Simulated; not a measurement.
**Geometry relaxation, with input and output: Ti**

The run: geometry relaxation of Ti (P6₃/mmc, 2 atoms in the cell). Method and program: DFT LDA, scalar-relativistic, plane waves, PAW, no spin polarisation.

The structure derives from a Materials Project entry. It belongs to a series of runs on one base structure; here: film's bulk on the substrate's plane, third vector and atoms relaxed. Figures and captions count atoms from 1; the log counts them from 0 in places.

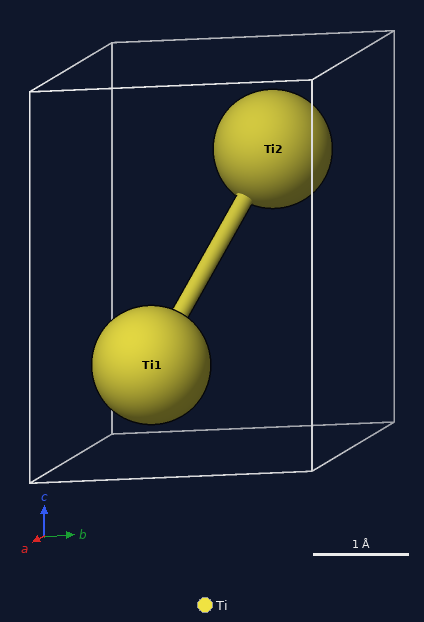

*The starting structure (ball-and-stick view of the cell of the calculation, seen slightly off an axis; atoms are numbered from 1 in the order of the input).*

Near neighbours in the crystal (not all of them lie inside the picture): Ti has 12 Ti at 2.74 to 3.06 Å.

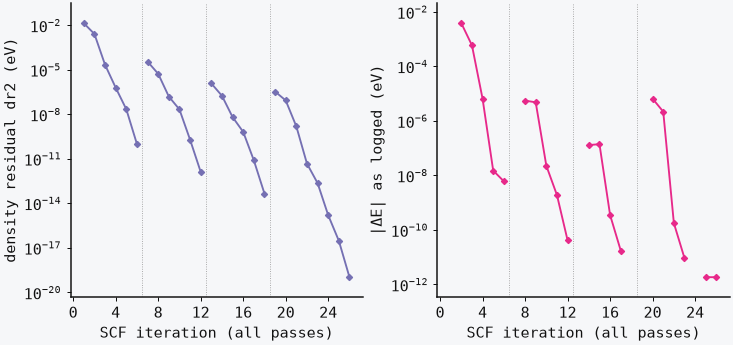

*Convergence of the self-consistent field: density residual dr2 and size of the energy change against the SCF iteration. The dotted lines part the SCF passes of the relaxation: geometry steps, rejected trials and re-solves on a re-selected basis.*

The passes take 6, 6, 6 and 8 iterations.

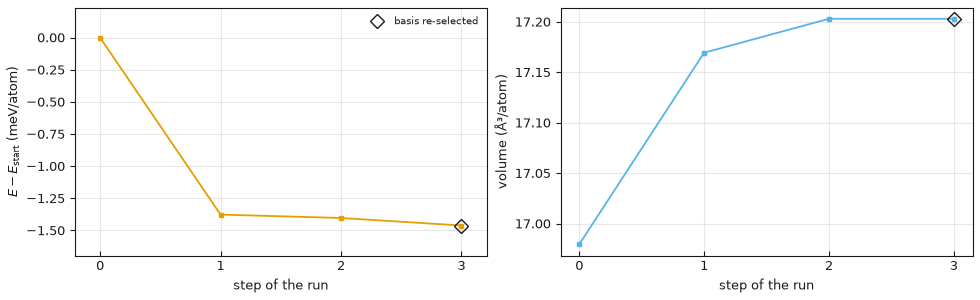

*Progress of the relaxation, step by step (the first geometry is step 0 here and step 1 in the log).*

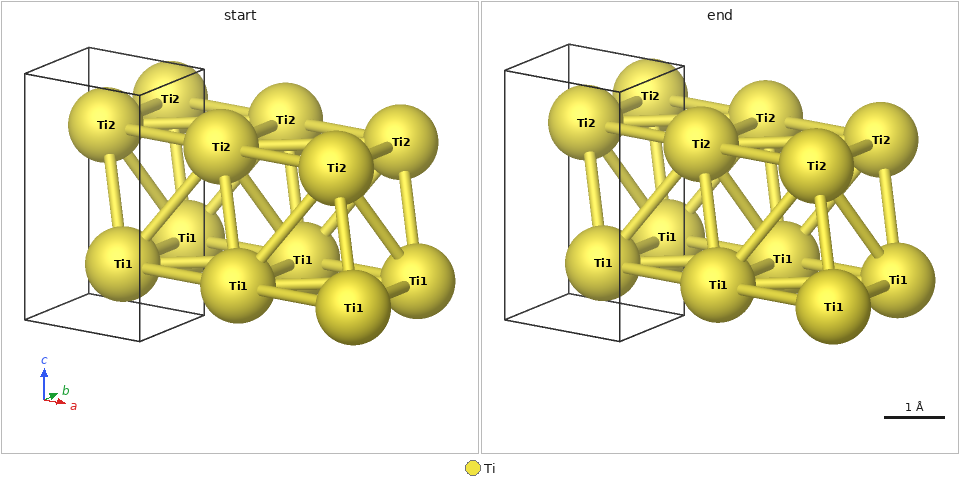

*Before (left) and after (right) the relaxation, at one scale (ball-and-stick view of the cell of the calculation, repeated 3 × 2 × 1, seen slightly off an axis).*

The atoms keep their places relative to the cell (all moves are under 0.005 Å). The volume changes by +1.3 %, with a = b stay at 3.059 Å, c 4.190 → 4.245 Å (+1.3 %). Among the contacts that change: Ti1–Ti2 2.740 → 2.761 Å. The space group stays P6_3/mmc (No. 194). The energy falls by 1.4 meV per atom in 2 geometry steps. All forces vanish by symmetry, so only the cell relaxes. The pressure goes from −5.40 to −6.82 GPa. A last SCF at the same geometry on a re-selected plane-wave basis shifts the energy by −0.1 meV per atom. (Atoms are counted from 1 in the order of the input.)

These pictures come from the run below.

### The input
```yaml
crystal:
  lattice:
    - [3.0592956146, 0.0, 0.0]
    - [-1.5296478073, 2.6494277199, 0.0]
    - [0.0, 0.0, 4.1896826801]
  atoms:
    - { symbol: Ti, position: [0.6666666667, 0.3333333333, 0.25] }
    - { symbol: Ti, position: [0.3333333333, 0.6666666667, 0.75] }
basis:
  ecutwfc: 420
kpoints:
  mp_grid: { grid: [12, 12, 8] }
hamiltonian:
  xc: lda
scf:
  occupations: { method: gaussian, width: 0.1 }
output:
  forces: true
  stress: true
  eigenvalues: true
relax:
  adjacent_minimum: "off"
  f_tol: 0.01
  max_steps: 50
  cell: { fix: [a, b, gamma], stress_tol: 0.1 }
```

Launched with:
```bash
dft run input.yaml --threads 8 --pin off --max-ram 20480MiB --backend cpu --events-out ev --progress --plain --runs-dir out
```

### Output
```
Engine: dft, x86_64-unknown-linux-gnu
Pseudopotentials: kind: paw
Pseudopotential: Ti, paw, valence charge 12, recommended cutoff 420 eV (normal), Ti.paw
Functional definition: SPW92
  exchange = slater_x
  correlation = pw_c
Crystal: 2 atoms, lattice volume = 33.959 Å³
Basis set: ecut = 420 eV, 687 PW (Γ)
Bands: 16, of which v1, the nominal top of the filled ones, is band 12 counted from 1 (11 counted from 0)
Symmetry: 24 space group operations
Space group: P63/mmc (ITA 194), of the structure as read, at distance tolerance 3.2e-5 Å
k-points: 95 of 1152
Non-local potential: Ti, projectors of the file, l = 0: 3, l = 1: 2, l = 2: 3, l = 3: 1
PAW form: soft (Blöchl's): semilocal exchange-correlation on the pseudo side does not see the compensation charge
PAW frozen core: Ti, regenerated for the run's functional, and the local potential with it (the file was generated under x = pbe(κ = 0.804, μ = 0.2195149727645171), c = pbe(β = 0.06672455060314922))
PAW one-centre angular grid: Ti, 590 points (default); XC on 64 Gauss nodes
Initial density: superposition of atomic densities (neutral atoms: chi_scale 0, normalization atom), corrected by the library's trained network
Initial wavefunctions: pseudopotential atomic-orbital guess
Functional: x = slater, c = lda
SCF iter   1: F=—  HF=-4900.446769 eV  |F-HF|=—  |Δ(HF+E_count)|=         —  Δρ=8.42e-3  dr2=1.35e-2  ethr=1.77e-3  ⟨swp⟩=3.9  Hψ=6179  notcnv=0
preconditioner: auto → none  [metal: Δε(μ)=0.014 eV  Ē_g=2.891 eV  σ=0.100 eV  W_gap=0.08  n_scr=8 (ndim 8)  ℏωp=18.0 eV  f_vac=0.000  D(μ)=2.27/eV (n_scr^D=22)  sad-step TF]
SCF iter   2: F=—  HF=-4900.442986 eV  |F-HF|=—  |Δ(HF+E_count)|=   3.78e-3  Δρ=3.75e-3  dr2=2.55e-3  ethr=5.61e-5  ⟨swp⟩=1.4  Hψ=2349  notcnv=0
SCF iter   3: F=—  HF=-4900.442401 eV  |F-HF|=—  |Δ(HF+E_count)|=   5.85e-4  Δρ=4.22e-4  dr2=2.15e-5  ethr=1.06e-5  ⟨swp⟩=2.5  Hψ=2281  notcnv=0
SCF iter   4: F=—  HF=-4900.442408 eV  |F-HF|=—  |Δ(HF+E_count)|=   6.41e-6  Δρ=4.68e-5  dr2=6.16e-7  ethr=8.94e-8  ⟨swp⟩=2.1  Hψ=1928  notcnv=0
iter 5 did not close the SCF: its close was put off for the readings that it lacked (scf_convergence_deferred on its scf_iter line)
SCF iter   5: F=-4900.442408 eV  HF=-4900.442408 eV  |F-HF|=1.81e-8  |Δ(HF+E_count)|=   1.48e-8  Δρ=1.10e-5  dr2=2.15e-8  ethr=2.57e-9  ⟨swp⟩=2.4  Hψ=2606  notcnv=0
SCF iter   6: F=-4900.442408 eV  HF=-4900.442408 eV  |F-HF|=2.18e-11  |Δ(HF+E_count)|=   6.01e-9  Δρ=8.81e-7  dr2=9.78e-11  ethr=8.98e-11  ⟨swp⟩=1.2  Hψ=4622  notcnv=0
SCF 1 converged in 6 iterations: F = -4900.442408 eV  dr2 = 9.78e-11
  greatest PAW one-centre occupation: 0.999 electrons in one spin orbital (limit 2), on the Ti atom at site 1 (counted from 0), in its partial waves of l = 0
relax step   1: F+E_penalty+E_count = -4900.44240780 eV  Δ(F+E_penalty+E_count) = +0.000e0 eV  max|allowed force component| = 1.850e-17 eV/Å  Δτ_max = 0.0000 Å  P = -5.403 GPa  Ω = 33.959 Å³  fix = [a, b, gamma]  reactions: a -9.149, b -9.149 GPa  (6 SCF iters, dr2 threshold 1.00e-7 eV, accepted)
Crystal: 2 atoms, lattice volume = 34.339 Å³
Initial density: handed on by an earlier stage of this run
Initial wavefunctions: those handed on with the density
iter 1 solved again at ethr=1.16e-7 eV; its pass at ethr=3.10e-3 eV (dr2=2.78e-5 eV) is discarded
SCF iter   1: F=—  HF=-4900.445150 eV  |F-HF|=—  |Δ(HF+E_count)|=         —  Δρ=5.38e-4  dr2=3.51e-5  ethr=1.16e-7  ⟨swp⟩=2.8  Hψ=10969  notcnv=0
preconditioner: auto → none  [metal: Δε(μ)=0.015 eV  Ē_g=2.836 eV  σ=0.100 eV  W_gap=0.08  n_scr=8 (ndim 8)  ℏωp=17.9 eV  f_vac=0.000  D(μ)=2.45/eV (n_scr^D=22)]
SCF iter   2: F=—  HF=-4900.445156 eV  |F-HF|=—  |Δ(HF+E_count)|=   5.47e-6  Δρ=2.48e-4  dr2=5.27e-6  ethr=1.16e-7  ⟨swp⟩=2.0  Hψ=1831  notcnv=0
iter 3 did not close the SCF: its close was put off for the readings that it lacked (scf_convergence_deferred on its scf_iter line)
SCF iter   3: F=-4900.445161 eV  HF=-4900.445161 eV  |F-HF|=1.11e-7  |Δ(HF+E_count)|=   4.74e-6  Δρ=2.85e-5  dr2=1.55e-7  ethr=2.19e-8  ⟨swp⟩=2.0  Hψ=1885  notcnv=0
iter 4 did not close the SCF: its close was put off for the readings that it lacked (scf_convergence_deferred on its scf_iter line)
SCF iter   4: F=-4900.445161 eV  HF=-4900.445161 eV  |F-HF|=9.62e-9  |Δ(HF+E_count)|=   2.23e-8  Δρ=8.38e-6  dr2=2.09e-8  ethr=6.47e-10  ⟨swp⟩=2.0  Hψ=2701  notcnv=0
iter 5 did not close the SCF: its close was put off for the readings that it lacked (scf_convergence_deferred on its scf_iter line)
SCF iter   5: F=-4900.445161 eV  HF=-4900.445161 eV  |F-HF|=7.73e-11  |Δ(HF+E_count)|=   1.87e-9  Δρ=9.05e-7  dr2=1.91e-10  ethr=8.70e-11  ⟨swp⟩=2.4  Hψ=2129  notcnv=0
SCF iter   6: F=-4900.445161 eV  HF=-4900.445161 eV  |F-HF|=1.82e-12  |Δ(HF+E_count)|=  4.09e-11  Δρ=1.30e-7  dr2=1.29e-12  ethr=1.00e-12  ⟨swp⟩=1.1  Hψ=4530  notcnv=0
SCF 2 converged in 6 iterations: F = -4900.445161 eV  dr2 = 1.29e-12
relax step   2: F+E_penalty+E_count = -4900.44516071 eV  Δ(F+E_penalty+E_count) = -2.753e-3 eV  max|allowed force component| = 1.665e-16 eV/Å  Δτ_max = 0.0000 Å  P = -6.622 GPa  Ω = 34.339 Å³  energy of the carried Pulay correction = -7.951e-5 eV  fix = [a, b, gamma]  reactions: a -10.090, b -10.090 GPa  (6 SCF iters, dr2 threshold 2.00e-7 eV, accepted)
Crystal: 2 atoms, lattice volume = 34.406 Å³
iter 1 solved again at ethr=4.95e-9 eV; its pass at ethr=3.10e-3 eV (dr2=1.19e-6 eV) is discarded
SCF iter   1: F=—  HF=-4900.445214 eV  |F-HF|=—  |Δ(HF+E_count)|=         —  Δρ=9.60e-5  dr2=1.18e-6  ethr=4.95e-9  ⟨swp⟩=3.3  Hψ=10655  notcnv=0
preconditioner: auto → none  [metal: Δε(μ)=0.007 eV  Ē_g=2.832 eV  σ=0.100 eV  W_gap=0.04  n_scr=8 (ndim 8)  ℏωp=17.9 eV  f_vac=0.000  D(μ)=2.46/eV (n_scr^D=22)]
SCF iter   2: F=—  HF=-4900.445214 eV  |F-HF|=—  |Δ(HF+E_count)|=   1.28e-7  Δρ=4.44e-5  dr2=1.74e-7  ethr=4.90e-9  ⟨swp⟩=2.0  Hψ=1803  notcnv=0
iter 3 did not close the SCF: its close was put off for the readings that it lacked (scf_convergence_deferred on its scf_iter line)
SCF iter   3: F=-4900.445214 eV  HF=-4900.445214 eV  |F-HF|=4.87e-9  |Δ(HF+E_count)|=   1.38e-7  Δρ=5.66e-6  dr2=6.38e-9  ethr=7.23e-10  ⟨swp⟩=2.0  Hψ=1907  notcnv=0
iter 4 did not close the SCF: its close was put off for the readings that it lacked (scf_convergence_deferred on its scf_iter line)
SCF iter   4: F=-4900.445214 eV  HF=-4900.445214 eV  |F-HF|=2.36e-10  |Δ(HF+E_count)|=  3.46e-10  Δρ=1.49e-6  dr2=6.37e-10  ethr=2.66e-11  ⟨swp⟩=2.0  Hψ=2692  notcnv=0
iter 5 did not close the SCF: its close was put off for the readings that it lacked (scf_convergence_deferred on its scf_iter line)
SCF iter   5: F=-4900.445214 eV  HF=-4900.445214 eV  |F-HF|=1.82e-12  |Δ(HF+E_count)|=  1.73e-11  Δρ=1.73e-7  dr2=7.81e-12  ethr=2.65e-12  ⟨swp⟩=2.1  Hψ=1974  notcnv=0
SCF iter   6: F=-4900.445214 eV  HF=-4900.445214 eV  |F-HF|=9.09e-13  |Δ(HF+E_count)|=    0.00e0  Δρ=2.34e-8  dr2=4.46e-14  ethr=1.00e-12  ⟨swp⟩=1.0  Hψ=3448  notcnv=0
SCF 3 converged in 6 iterations: F = -4900.445214 eV  dr2 = 4.46e-14
relax step   3: F+E_penalty+E_count = -4900.44521408 eV  Δ(F+E_penalty+E_count) = -5.337e-5 eV  max|allowed force component| = 1.110e-16 eV/Å  Δτ_max = 0.0000 Å  P = -6.832 GPa  Ω = 34.406 Å³  energy of the carried Pulay correction = -9.350e-5 eV  fix = [a, b, gamma]  reactions: a -10.252, b -10.252 GPa  (6 SCF iters, dr2 threshold 2.00e-7 eV, accepted)
Initial wavefunctions: pseudopotential atomic-orbital guess (no wavefunctions were taken with the density)
iter 1 solved again at ethr=1.87e-9 eV; its pass at ethr=3.10e-3 eV (dr2=4.49e-7 eV) is discarded
SCF iter   1: F=—  HF=-4900.445322 eV  |F-HF|=—  |Δ(HF+E_count)|=         —  Δρ=2.11e-4  dr2=3.33e-7  ethr=1.87e-9  ⟨swp⟩=2.9  Hψ=10606  notcnv=0
SCF iter   2: F=—  HF=-4900.445329 eV  |F-HF|=—  |Δ(HF+E_count)|=   6.43e-6  Δρ=1.05e-4  dr2=8.45e-8  ethr=1.39e-9  ⟨swp⟩=1.0  Hψ=1520  notcnv=0
SCF iter   3: F=—  HF=-4900.445331 eV  |F-HF|=—  |Δ(HF+E_count)|=   2.15e-6  Δρ=2.54e-6  dr2=1.50e-9  ethr=3.52e-10  ⟨swp⟩=1.0  Hψ=1520  notcnv=0
iter 4 did not close the SCF: its close was put off for the readings that it lacked (scf_convergence_deferred on its scf_iter line)
SCF iter   4: F=-4900.445331 eV  HF=-4900.445331 eV  |F-HF|=9.09e-12  |Δ(HF+E_count)|=  1.75e-10  Δρ=3.26e-7  dr2=4.64e-12  ethr=6.23e-12  ⟨swp⟩=2.2  Hψ=2436  notcnv=0
iter 5 did not close the SCF: its close was put off for the readings that it lacked (scf_convergence_deferred on its scf_iter line)
SCF iter   5: F=-4900.445331 eV  HF=-4900.445331 eV  |F-HF|=0.00e0  |Δ(HF+E_count)|=  9.09e-12  Δρ=4.09e-8  dr2=2.25e-13  ethr=1.00e-12  ⟨swp⟩=1.0  Hψ=1520  notcnv=0
iter 6 did not close the SCF: its close was put off for the readings that it lacked (scf_convergence_deferred on its scf_iter line)
SCF iter   6: F=-4900.445331 eV  HF=-4900.445331 eV  |F-HF|=1.82e-12  |Δ(HF+E_count)|=    0.00e0  Δρ=3.74e-9  dr2=1.54e-15  ethr=1.00e-12  ⟨swp⟩=1.0  Hψ=1520  notcnv=0
iter 7 did not close the SCF: its close was put off for the readings that it lacked (scf_convergence_deferred on its scf_iter line)
SCF iter   7: F=-4900.445331 eV  HF=-4900.445331 eV  |F-HF|=9.09e-13  |Δ(HF+E_count)|=  1.82e-12  Δρ=3.76e-10  dr2=2.93e-17  ethr=1.00e-12  ⟨swp⟩=1.0  Hψ=1520  notcnv=0
SCF iter   8: F=-4900.445331 eV  HF=-4900.445331 eV  |F-HF|=1.82e-12  |Δ(HF+E_count)|=  1.82e-12  Δρ=3.01e-11  dr2=1.03e-19  ethr=1.00e-12  ⟨swp⟩=1.0  Hψ=3420  notcnv=0
SCF 4 converged in 8 iterations: F = -4900.445331 eV  dr2 = 1.03e-19
relax step   4: F+E_penalty+E_count = -4900.44533107 eV  Δ(F+E_penalty+E_count) = -1.170e-4 eV  max|allowed force component| = 1.480e-16 eV/Å  Δτ_max = 0.0000 Å  P = -6.823 GPa  Ω = 34.406 Å³  fix = [a, b, gamma]  reactions: a -10.247, b -10.247 GPa  stress off target by 2.45e-2 GPa on what of the cell is left free  SCF on the basis re-selected at this cell (its energy is not comparable with the rows above)  (8 SCF iters)
basis re-selected at this cell: Δ(F+E_penalty+E_count) = -1.170e-4 eV, ΔP = +0.009 GPa vs the last step (what re-selecting the basis moved, of the pressure what is left beyond the Pulay correction that the steps carried, after the strain that the cell walked since its last selection, with what the two solves' SCF thresholds leave and, on support functions, any second-order correction that the steps lacked; it is no measure of the basis error at this ecutwfc). This SCF's stress stands 2.45e-2 GPa from its target on what of the cell is left free (relax.cell.stress_tol is 1.00e-1 GPa) and its largest allowed force component is 1.48e-16 eV/Å (relax.f_tol is 1.00e-2 eV/Å): within both
SCF converged after 8 iterations
Free energy (F): -4900.445331 eV
Harris-Foulkes:  -4900.445331 eV  (|F-HF|=1.82e-12)
Internal energy: -4900.433042 eV  (E = F + TS)
E sigma→0 (E₀):  -4900.439186 eV
Entropy (-TS):   -0.012289 eV (-6.145 meV/atom)
Fermi energy:    13.180581 eV
--- Per-component energies (eV) ---
  E_band       = -313.697326
  E_kinetic    = 545.061180
  E_local      = -1636.718621  (includes V_loc(G=0)·N_el)
  E_nonlocal   = 24.489496
  E_hartree    = 670.092319
  E_xc         = -193.139515
  E_vxc        = -243.040487  (∫ρ·V_xc dr)
  E_paw        = -1998.180339  (= ΣΔE_a)
  E_vpaw       = -343.673742  (= ΣTr[D̂ρ^β])
  E_aug_tail   = 0.000210  (compensation charges beyond the density's cutoff)
  E_ewald      = -2312.689672
  E_core_change = 0.651901  (= ΣΔE_core)
  E_smearing   = -0.012289  (= −TS)
  E_closure    = -0.000000  (closes the sum)
  Σ components = -4900.445331   (vs F -4900.445331, Δ=0.00e0)
--- Forces (eV/Å), atoms counted from 1 ---
  atom   1  Ti    -0.00000000     0.00000000     0.00000000
  atom   2  Ti    -0.00000000    -0.00000000     0.00000000
  max |Σ_I F_I| component: 7.40e-17 eV/Å
--- Stress (GPa, compression-positive) ---
      -10.246680      -0.000000       0.000000
       -0.000000     -10.246680       0.000000
        0.000000       0.000000       0.024527
  P = ⅓ Tr σ = -6.8229 GPa (-68.229 kbar)
--- Band table (eV; the first three rows and the last of 95) ---
  k-point 0: bands = ["-43.0526", "-42.8217", "-20.0603", "-19.3986", "-19.3986", "-19.1983", "-19.1983", "-19.1292", "7.1037", "10.5237", "13.7689", "13.7689", "14.1867", "14.1867", "14.5187", "14.5187"]
  k-point 1: bands = ["-43.0440", "-42.8307", "-20.0268", "-19.3910", "-19.3910", "-19.2060", "-19.2060", "-19.1669", "7.2641", "10.5234", "13.5476", "13.5476", "14.3619", "14.3619", "14.5345", "14.5345"]
  k-point 2: bands = ["-43.0193", "-42.8560", "-19.9307", "-19.3694", "-19.3694", "-19.2730", "-19.2278", "-19.2278", "7.7283", "10.4341", "13.3428", "13.3428", "14.0187", "14.0187", "14.3190", "14.5480"]
  k-point 94: bands = ["-42.8848", "-42.8848", "-19.8679", "-19.8679", "-19.5278", "-19.5278", "-19.2084", "-19.2084", "11.9031", "11.9031", "12.1766", "12.1766", "13.0275", "13.0275", "14.9696", "14.9696"]
--- Relaxed structure (3 steps of the walk, 3 accepted, 1 SCFs on fresh bases) ---
  F+E_penalty+E_count = -4900.44533107 eV   max|allowed force component| = 1.480e-16 eV/Å   (the final SCF, on the basis selected at the relaxed cell)
  cell:  # Å, volume = 34.4060 Å³
    - [3.0592956145827213, -6.889173522072186e-98, 0.0]
    - [-1.5296478072913606, 2.6494277199149634, 0.0]
    - [0.0, 0.0, 4.244832618915921]
  atoms:
    - { symbol: Ti, position: [0.6666666666666665, 0.33333333333333337, 0.24999999999999997] }
    - { symbol: Ti, position: [0.33333333333333337, 0.6666666666666667, 0.7499999999999999] }
```

### Trajectory as extended XYZ (Å, eV, eV/Å), 4 frames, from step=1 to step=4
```
2
Lattice="3.0593 0.0000 0.0000 -1.5296 2.6494 0.0000 0.0000 0.0000 4.1897" Properties=species:S:1:pos:R:3:forces:R:3 step=1 energy=-4900.44241 pressure_GPa=-5.40
Ti    1.5296    0.8831    1.0474    0.0000   0.0000   0.0000
Ti    0.0000    1.7663    3.1423    0.0000   0.0000   0.0000
2
Lattice="3.0593 0.0000 0.0000 -1.5296 2.6494 0.0000 0.0000 0.0000 4.2365" Properties=species:S:1:pos:R:3:forces:R:3 step=2 energy=-4900.44516 pressure_GPa=-6.62
Ti    1.5296    0.8831    1.0591    0.0000   0.0000   0.0000
Ti    0.0000    1.7663    3.1774    0.0000   0.0000   0.0000
2
Lattice="3.0593 0.0000 0.0000 -1.5296 2.6494 0.0000 0.0000 0.0000 4.2448" Properties=species:S:1:pos:R:3:forces:R:3 step=3 energy=-4900.44521 pressure_GPa=-6.83
Ti    1.5296    0.8831    1.0612    0.0000   0.0000   0.0000
Ti    0.0000    1.7663    3.1836    0.0000   0.0000   0.0000
2
Lattice="3.0593 0.0000 0.0000 -1.5296 2.6494 0.0000 0.0000 0.0000 4.2448" Properties=species:S:1:pos:R:3:forces:R:3 step=4 energy=-4900.44533 pressure_GPa=-6.82
Ti    1.5296    0.8831    1.0612    0.0000   0.0000   0.0000
Ti    0.0000    1.7663    3.1836    0.0000   0.0000   0.0000
```

### Summary

```tsv
quantity	value
outcome	converged
space group (tolerance 0.01 Å)	P6₃/mmc (194)
electrons treated	24
free energy	−4900.4453 eV
Fermi energy	13.181 eV
gap on the k-point mesh	none (metallic)
pressure	−6.82 GPa
final volume	34.41 Å³
largest force (length of the vector) at the end	under 0.001 eV/Å
final cell	a = 3.059 Å, b = 3.059 Å, c = 4.245 Å, α = 90.00°, β = 90.00°, γ = 120.00°
hardware	8 threads of Intel Xeon @ 2.50GHz (Skylake/Cascade Lake), 189 GiB of memory available, shared host
wall time	18 s (CPU time 30 s)
peak memory	0.43 GiB
```
